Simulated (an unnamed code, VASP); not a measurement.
# Cross-check of HgSe between VASP and the unnamed code

Aim: how closely do two programs agree when they are given the same cell, functional and k mesh? The cell is a member of a volume series, scaled by 0.97 from a relaxed one, so a pressure remains.

Calculated with the unnamed code; plane waves, with VASP 6.6.1 beside it; single point at PBEsol.

## Step 1: The structure

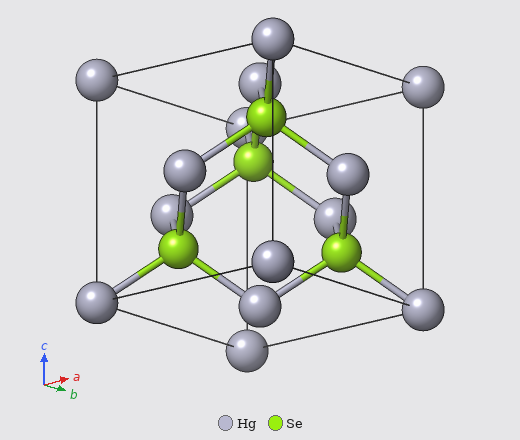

Start, viewed from a free direction; mercury light grey, selenium green. This picture shows the conventional cell, with its axes. Bonds to atoms that aren't drawn are left out. Some periodic images of atoms are drawn too.

## Step 2: unnamed code: single point, PBEsol

The unnamed code runs on its default PAW (the set named soft_2) files.

A single point gives forces, pressure and levels at one fixed geometry, so differences don't come from the geometry; what else differs is listed under the comparison.

input.yaml

```yaml
crystal:
  lattice:
    - [0.0, 3.04131246, 3.04131246]
    - [3.04131246, 0.0, 3.04131246]
    - [3.04131246, 3.04131246, 0.0]
  atoms:
    - { symbol: Hg, position: [0.0, 0.0, 0.0] }
    - { symbol: Se, position: [0.75, 0.75, 0.75] }
hamiltonian:
  xc: pbesol
  pseudopotentials: { kind: paw }
kpoints:
  mp_grid: { grid: [10, 10, 10] }
scf:
  occupations: { method: gaussian, width: 0.05 }
  n_extra_bands: 4
output:
  forces: true
  stress: true
  eigenvalues: true
  write_density: true
  write_potential: true
  elf: true
  volumetric_format: npy
```

Command:

```bash
$ dft run input.yaml --threads 2 --pin off --max-ram 4608MiB --backend cpu --events-out ev --progress --plain --runs-dir out
```

Numbers of over 12 decimals in the logs are rounded to 6 here.

Output:

```text
scf.n_extra_bands = 4 over 18 filled bands (N_el = 36.0): the run solves 22 bands
Engine: dft, aarch64-unknown-linux-gnu
Pseudopotentials: kind: paw
Pseudopotential: Hg, paw, valence charge 20, recommended cutoff 420 eV (normal), Hg.paw
Pseudopotential: Se, paw, valence charge 16, recommended cutoff 420 eV (normal), Se.paw
Functional definition: PBEsol
  exchange = pbesol_x
  correlation = pbesol_c
Crystal: 2 atoms, lattice volume = 56.262 Å³
Basis set: ecut = 420 eV, 1067 PW (Γ), exchange–correlation on 60×60×60 points (8 copies of the dense FFT grid, shifted against one another)
Bands: 22, of which v1, the nominal top of the filled ones, is band 18 counted from 1 (17 counted from 0)
Symmetry: 24 space group operations
Space group: F-43m (ITA 216), of the structure as read, at distance tolerance 3.8e-5 Å
k-points: 47 of 1000 (time reversal used)
Non-local potential: Hg, projectors of the file, l = 0: 3, l = 1: 2, l = 2: 2, l = 3: 1
Non-local potential: Se, projectors of the file, l = 0: 2, l = 1: 2, l = 2: 3, l = 3: 1
PAW form: soft (Blöchl's): semilocal exchange-correlation on the pseudo side does not see the compensation charge
PAW frozen core: Hg, regenerated for the run's functional, and the local potential with it (the file was generated under x = pbe(κ = 0.804, μ = 0.219515), c = pbe(β = 0.066725))
PAW frozen core: Se, regenerated for the run's functional, and the local potential with it (the file was generated under x = pbe(κ = 0.804, μ = 0.219515), c = pbe(β = 0.066725))
PAW one-centre angular grid: Hg, 590 points (default); XC on 64 Gauss nodes
PAW one-centre angular grid: Se, 590 points (default); XC on 64 Gauss nodes
Initial density: superposition of atomic densities (neutral atoms: chi_scale 0, normalization atom), corrected by the library's trained network
Initial wavefunctions: pseudopotential atomic-orbital guess
Functional: x = pbesol(κ = 0.804, μ = 0.123457), c = pbesol(β = 0.046)
SCF iter   1: F=—  HF=-19092.626214 eV  |F-HF|=—  |Δ(HF+E_count)|=         —  Δρ=3.41e-3  dr2=1.03e-2  ethr=1.77e-3  ⟨swp⟩=6.0  Hψ=4441  notcnv=0
preconditioner: auto → none  [insulator: Δε(μ)=0.418 eV  Ē_g=11.217 eV  σ=0.050 eV  W_gap=0.67  n_scr=14 (ndim 8)  ℏωp=21.0 eV  f_vac=0.195  D(μ)=0.06/eV (n_scr^D=0)  ε∞_Penn≈4.5]
SCF iter   2: F=—  HF=-19092.624075 eV  |F-HF|=—  |Δ(HF+E_count)|=   2.14e-3  Δρ=1.04e-3  dr2=3.86e-4  ethr=2.87e-5  ⟨swp⟩=2.0  Hψ=2021  notcnv=0
SCF iter   3: F=—  HF=-19092.624147 eV  |F-HF|=—  |Δ(HF+E_count)|=   7.12e-5  Δρ=5.17e-4  dr2=1.04e-4  ethr=1.07e-6  ⟨swp⟩=2.0  Hψ=1693  notcnv=0
SCF iter   4: F=—  HF=-19092.624204 eV  |F-HF|=—  |Δ(HF+E_count)|=   5.73e-5  Δρ=1.81e-4  dr2=1.84e-5  ethr=2.89e-7  ⟨swp⟩=2.0  Hψ=1452  notcnv=0
SCF iter   5: F=—  HF=-19092.624203 eV  |F-HF|=—  |Δ(HF+E_count)|=   4.81e-7  Δρ=2.97e-5  dr2=4.05e-7  ethr=5.11e-8  ⟨swp⟩=2.0  Hψ=1411  notcnv=0
SCF iter   6: F=-19092.624204 eV  HF=-19092.624204 eV  |F-HF|=4.70e-8  |Δ(HF+E_count)|=   4.54e-7  Δρ=8.93e-6  dr2=2.09e-8  ethr=2.78e-10  ⟨swp⟩=9.3  Hψ=7091  notcnv=0
SCF 1 converged in 6 iterations: F = -19092.624204 eV  dr2 = 2.09e-8
  greatest PAW one-centre occupation: 1.000 electrons in one spin orbital (limit 2), on the Hg atom at site 0 (counted from 0), in its partial waves of l = 0
SCF converged after 6 iterations
Free energy (F): -19092.624204 eV
Harris-Foulkes:  -19092.624204 eV  (|F-HF|=4.70e-8)
Internal energy: -19092.624126 eV  (E = F + TS)
E sigma→0 (E₀):  -19092.624165 eV
Entropy (-TS):   -0.000078 eV (-0.039 meV/atom)
Fermi energy:    8.734142 eV
--- Per-component energies (eV) ---
  E_band       = -876.641335
  E_kinetic    = 721.832723
  E_local      = -5786.298196  (includes V_loc(G=0)·N_el)
  E_nonlocal   = -515.636440
  E_hartree    = 2643.919224
  E_xc         = -321.710896
  E_vxc        = -359.062519  (∫ρ·V_xc dr)
  E_paw        = -11668.472919  (= ΣΔE_a)
  E_vpaw       = -225.317626  (= ΣTr[D̂ρ^β])
  E_aug_tail   = 0.000307  (compensation charges beyond the density's cutoff)
  E_ewald      = -4167.595029
  E_core_change = 1.337102  (= ΣΔE_core)
  E_smearing   = -0.000078  (= −TS)
  E_closure    = 0.000000  (closes the sum)
  Σ components = -19092.624204   (vs F -19092.624204, Δ=0.00e0)
--- Forces (eV/Å), atoms counted from 1 ---
  atom   1  Hg    -0.00000000    -0.00000000    -0.00000000
  atom   2  Se     0.00000000    -0.00000000     0.00000000
  max |Σ_I F_I| component: 2.78e-17 eV/Å
--- Stress (GPa, compression-positive) ---
        1.356484       0.000000      -0.000000
       -0.000000       1.356484       0.000000
       -0.000000       0.000000       1.356484
  P = ⅓ Tr σ = 1.3565 GPa (13.565 kbar)
--- Band table (eV; the first three rows and the last of 47) ---
  k-point 0: bands = [... 14 lower, 2.3014, 7.6891, 8.7188, 8.7188, 8.7188, 14.1481, 14.1481, 14.1481]
  k-point 1: bands = [... 14 lower, 2.2995, 7.0684, 8.6130, 8.6130, 9.1518, 13.8587, 14.2938, 14.2938]
  k-point 2: bands = [... 14 lower, 2.2996, 6.0034, 8.3522, 8.3522, 9.6101, 13.7666, 14.6117, 14.6117]
  k-point 46: bands = [... 14 lower, 2.8960, 3.4098, 5.9825, 6.2842, 12.2165, 13.2763, 15.2706, 16.1444]
```

Wall time 3.1 s (2 threads of Arm Neoverse V2, shared host); peak memory 0.38 GiB.

The run ends at a pressure of 1.36 GPa.

## Step 3: VASP: single point, PBEsol

The same cell, functional, mesh and smearing now go to VASP, with its own data sets and cutoff.

Lines of VASP's logs that name or quote its potential files are left out.

The input asks for a relaxation, which ended at its first step since no free force or stress exceeded the threshold; so it serves as a single point.

INCAR

```
SYSTEM = HgSe
PREC = Accurate
ENCUT = 500
EDIFF = 1E-07
NELM = 100
ISMEAR = 0
SIGMA = 0.05
LREAL = .FALSE.
ALGO = Normal
GGA = PS
NBANDS = 15
LORBIT = 11
LWAVE = .FALSE.
LCHARG = .FALSE.
KPAR = 4
IBRION = 2
NSW = 50
ISIF = 4
EDIFFG = -0.002
```

POSCAR

```
HgSe
1.0
    0.0000000000      3.0413124556      3.0413124556
    3.0413124556      0.0000000000      3.0413124556
    3.0413124556      3.0413124556      0.0000000000
Hg Se
1 1
Direct
    0.0000000000      0.0000000000      0.0000000000
    0.7500000000      0.7500000000      0.7500000000
```

KPOINTS

```
Automatic mesh
0
Gamma
10 10 10
0 0 0
```

PAW data sets: Hg and Se (PBE family, release 64).

Command:

```bash
$ mpirun -np 4 vasp_std
```

Output:

```text
[banner, memory and clock lines left out]
running    4 mpi-ranks, on    1 nodes
 distrk:  each k-point on    1 cores,    4 groups
 distr:  one band on    1 cores,    1 groups

 POSCAR found type information on POSCAR HgSe
 POSCAR found :  2 types and       2 ions
|                                                                             |
|               ----> ADVICE to this user running VASP <----                  |
|                                                                             |
|     You enforced a specific xc type in the INCAR file but a different       |
|     [... a line on the potential file left out ...]
|     I HOPE YOU KNOW WHAT YOU ARE DOING!                                     |
|                                                                             |

 LDA part: xc-table for (Slater+PW92), standard interpolation
 POSCAR, INCAR and KPOINTS ok, starting setup
 FFT: planning ... GRIDC
 FFT: planning ... GRID_SOFT
 FFT: planning ... GRID
 WAVECAR not read
 entering main loop
       N       E                     dE             d eps       ncg     rms          rms(c)
DAV:   1     0.108474517302E+03    0.10847E+03   -0.83390E+03  1418   0.104E+03
DAV:   2    -0.105790110585E+01   -0.10953E+03   -0.10318E+03  1620   0.249E+02
DAV:   3    -0.509872062008E+01   -0.40408E+01   -0.40306E+01  1697   0.494E+01
DAV:   4    -0.511525415716E+01   -0.16534E-01   -0.16533E-01  1725   0.326E+00
DAV:   5    -0.511534344972E+01   -0.89293E-04   -0.89292E-04  1753   0.213E-01    0.790E+00
DAV:   6    -0.481612274393E+01    0.29922E+00   -0.53101E-01  1905   0.110E+01    0.616E+00
DAV:   7    -0.480269582123E+01    0.13427E-01   -0.12222E-01  1522   0.267E+00    0.274E+00
DAV:   8    -0.480032139795E+01    0.23744E-02   -0.16034E-02  1592   0.164E+00    0.197E-01
DAV:   9    -0.480004176888E+01    0.27963E-03   -0.16215E-03  1809   0.611E-01    0.650E-02
DAV:  10    -0.480003569217E+01    0.60767E-05   -0.13232E-04  1648   0.133E-01    0.298E-02
DAV:  11    -0.480004487854E+01   -0.91864E-05   -0.58747E-05  1641   0.978E-02    0.319E-02
DAV:  12    -0.480004085124E+01    0.40273E-05   -0.14565E-05  1662   0.567E-02    0.772E-03
DAV:  13    -0.480004088965E+01   -0.38417E-07   -0.79434E-07  1585   0.607E-03
   1 F= -.48000409E+01 E0= -.48000018E+01  d E =-.480004E+01
 curvature:   0.00 expect dE= 0.000E+00 dE for cont linesearch  0.000E+00
 trial: gam= 0.00000 g(F)=  0.234E-46 g(S)=  0.791E-33 ort = 0.000E+00 (trialstep = 0.100E+01)
 search vector abs. value=  0.100E-09
 reached required accuracy - stopping structural energy minimisation
```

OUTCAR, selected parts (step 3):

```text
ion  position               nearest neighbor table
   1  0.000  0.000  0.000-   2 2.63   2 2.63   2 2.63   2 2.63
   2  0.750  0.750  0.750-   1 2.63   1 2.63   1 2.63   1 2.63

  LATTYP: Found a face centered cubic cell.
 ALAT       =     6.0826249112

 Subroutine GETGRP returns: Found 24 space group operations
 (whereof 24 operations were pure point group operations)

The static configuration has the point symmetry T_d .

 Found     47 irreducible k-points:

   k-points           NKPTS =     47   k-points in BZ     NKDIM =     47   number of bands    NBANDS=     15

   dimension x,y,z NGX =    32 NGY =   32 NGZ =   32
   dimension x,y,z NGXF=    64 NGYF=   64 NGZF=   64

   ENCUT  =  500.0 eV  36.75 Ry    6.06 a.u.   7.84  7.84  7.84*2*pi/ulx,y,z

   NELECT =      18.0000    total number of electrons

 k-points in reciprocal lattice and weights: Automatic mesh
   0.00000000  0.00000000  0.00000000       0.001
   0.10000000  0.00000000  0.00000000       0.008
   0.20000000  0.00000000  0.00000000       0.008
   0.30000000  0.00000000  0.00000000       0.008
   0.40000000  0.00000000  0.00000000       0.008
   0.50000000  0.00000000  0.00000000       0.004
   0.10000000  0.10000000  0.00000000       0.006
   0.20000000  0.10000000  0.00000000       0.024
   0.30000000  0.10000000  0.00000000       0.024
[...]
-0.30000000  0.40000000  0.20000000       0.024
  -0.30000000  0.50000000  0.20000000       0.012

 average (electrostatic) potential at core
       1 -41.2074       2 -56.4824

 E-fermi :   1.6257

 k-point     1 :       0.0000    0.0000    0.0000
  band No.  band energies     occupation
    ...
      6      -4.8127      2.00000
      7       0.5751      2.00000
      8       1.6103      1.33643
      9       1.6103      1.33643
     10       1.6103      1.33643
     11       7.0266      0.00000
     12       7.0266      0.00000
     13       7.0266      0.00000
     14       9.9219      0.00000
     15      12.8855      0.00000

 k-point     2 :       0.1000    0.0000    0.0000
  band No.  band energies     occupation
    ...
      5      -4.8147      2.00000
      6      -4.8147      2.00000
      7      -0.0481      2.00000
      8       1.5040      1.99942
      9       1.5040      1.99942
     10       2.0445      0.00000
     11       6.7443      0.00000
     12       7.1732      0.00000
     13       7.1732      0.00000
     14      10.6618      0.00000
    ...

 k-point     3 :       0.2000    0.0000    0.0000
  band No.  band energies     occupation
    ...
      5      -4.8145      2.00000
      6      -4.8145      2.00000
      7      -1.1160      2.00000
      8       1.2422      2.00000
      9       1.2422      2.00000
     10       2.5007      0.00000
     11       6.6654      0.00000
     12       7.4920      0.00000
     13       7.4920      0.00000
     14      11.1920      0.00000
    ...

  Total        0.5915526      0.5915526      0.5915526      0.0000000      0.0000000      0.0000000
  in kB       16.8457683     16.8457683     16.8457683      0.0000000      0.0000000      0.0000000
  external PRESSURE =      16.8457683 kB  Pullay stress =       0.0000000 kB

  energy-cutoff  :      500.00
  volume of cell :       56.26
      direct lattice vectors                 reciprocal lattice vectors
     0.000000000  3.041312456  3.041312456    -0.164402707  0.164402707  0.164402707
     3.041312456  0.000000000  3.041312456     0.164402707 -0.164402707  0.164402707
     3.041312456  3.041312456  0.000000000     0.164402707  0.164402707 -0.164402707

 POSITION                                       TOTAL-FORCE (eV/Angst)
 -----------------------------------------------------------------------------------
      0.00000      0.00000      0.00000        -0.000000     -0.000000     -0.000000
      4.56197      4.56197      4.56197         0.000000      0.000000      0.000000
 -----------------------------------------------------------------------------------
    total drift:                                0.000000      0.000000      0.000000

  FREE ENERGIE OF THE ION-ELECTRON SYSTEM (eV)
  ---------------------------------------------------
  free  energy   TOTEN  =        -4.8000408897 eV

  energy  without entropy=       -4.7999626857  energy(sigma->0) =       -4.80000179

 reached required accuracy - stopping structural energy minimisation

 total charge
# of ion       s       p       d       tot
------------------------------------------
    1        0.715   0.418   9.382  10.514
    2        1.464   2.295   0.037   3.796
--------------------------------------------------
tot          2.179   2.713   9.418  14.310

[... 3 further parts left out ...]
```

CONTCAR:

```
HgSe
   1.00000000000000
     0.0000000000000000    3.0413124556000000    3.0413124556000000
     3.0413124556000000    0.0000000000000000    3.0413124556000000
     3.0413124556000000    3.0413124556000000    0.0000000000000000
  Hg              Se
     1     1
Direct
     0.0000000000000000    0.0000000000000000    0.0000000000000000
     0.7500000000000000    0.7500000000000000    0.7500000000000000
```

## Step 4: Comparison

Known differences besides the PAW data sets themselves: the data sets hold 36 valence electrons in the unnamed code (default PAW (the set named soft_2) files) and 18 in VASP; the cutoff is 420 eV in the unnamed code and 500 eV in VASP; the unnamed code makes its cores anew for this functional, VASP keeps those of its PBE data sets; VASP leaves aspherical gradient terms in its spheres out (LASPH is not set), the unnamed code keeps them. Total energies have different zeros and are not compared.

Compared:

```csv
quantity,unnamed code,VASP,difference
pressure (GPa),1.36,1.68,-0.33
```

## Step 5: Further runs

An all-electron run, which needs no data sets, serves as referee.

```csv
run,difference in pressure (GPa)
as above,-0.33
The unnamed code's all-electron LAPW method,-0.32
```

The further unnamed-code run took 20 s on 2 threads of Arm Neoverse V2, shared host.

## Step 6: Summary of results

- difference in pressure (single point, PBEsol, volume scaled by 0.97): -0.33 GPa

What this shows: The difference in pressure is -0.33 GPa (single point, PBEsol), within the 1 GPa picked in this series as the mark of a large difference. For single point, PBEsol: no further run halves the difference in pressure; only the unnamed code's side was varied. The all-electron run, which needs no data set, lies 0.32 GPa from VASP and 0.013 GPa from the unnamed code's PAW result, so it sides with the unnamed code. How closely two codes agree says nothing of how well the functional describes the real material.

[Lines on the potential files, build, host, timing and source positions are cut from VASP's logs without a mark.]

[Logs are printed without paths, hosts, clocks, repeated set-up lines and the standing remarks that a program may print on its own settings, such as how far it seeks lower states.]

[Hosts, paths, dates, database ids (printed as entryN), source tags and the programs' standing remarks are cut or masked in the printed files.]
